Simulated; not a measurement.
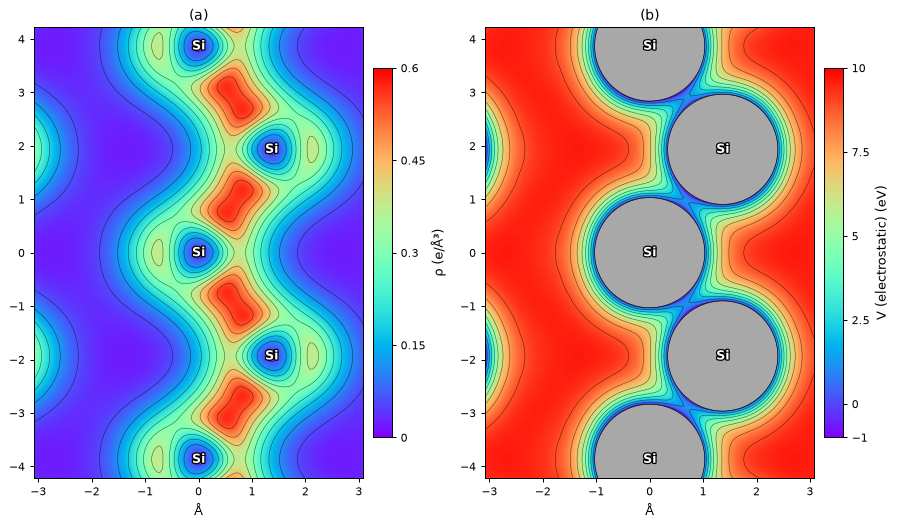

Si. (a) valence electron density; (b) electrostatic potential energy of an electron on the (110) plane of the conventional cell. Grey discs cover the atomic cores in the potential map.

Space group Fd-3m; a structure from a database of computed crystals, not necessarily the ambient phase.

Theory: DFT PBE, scalar-relativistic, plane waves, PAW.

Core electrons are frozen (PAW), and the valence fields are smoothed inside the atomic spheres.

```
CELL_PARAMETERS angstrom
5.47009 0.00000 0.00000
0.00000 5.47009 0.00000
0.00000 0.00000 5.47009
ATOMIC_POSITIONS crystal
Si 0.25000 0.25000 0.25000
Si 0.75000 0.75000 0.25000
Si 0.75000 0.25000 0.75000
Si 0.25000 0.75000 0.75000
Si 0.00000 0.00000 0.00000
Si 0.50000 0.50000 0.00000
Si 0.50000 0.00000 0.50000
Si 0.00000 0.50000 0.50000
```

What does the map show?

Answer.
- The section cuts through Si sites.
- Si–Si (2.37 Å): ρ is about 0.56 e/Å³ halfway.
- Between the atoms the lowest density in this plane is 0.02 e/Å³.
- Outside the cores the potential energy rises away from the atoms and is highest about 2.4 Å from the nearest atoms; its zero is arbitrary.

Does the calculation make it a metal, or give it a gap?

Answer. It is gapped, with a Kohn–Sham gap of 0.65 eV on the k-point mesh, an upper bound to the gap of this method.

The PBE cell relaxation behind this (2 atoms in its input) took 6.8 s (wall time) on 4 threads of Intel Xeon at 2.1 GHz (Emerald Rapids), with a peak memory of 0.32 GiB. Command: `dft run input.yaml --threads 4 --pin off --max-ram 8192MiB --backend cpu --events-out ev --progress --plain --runs-dir out`. The host was shared with other jobs. The program was a development build.
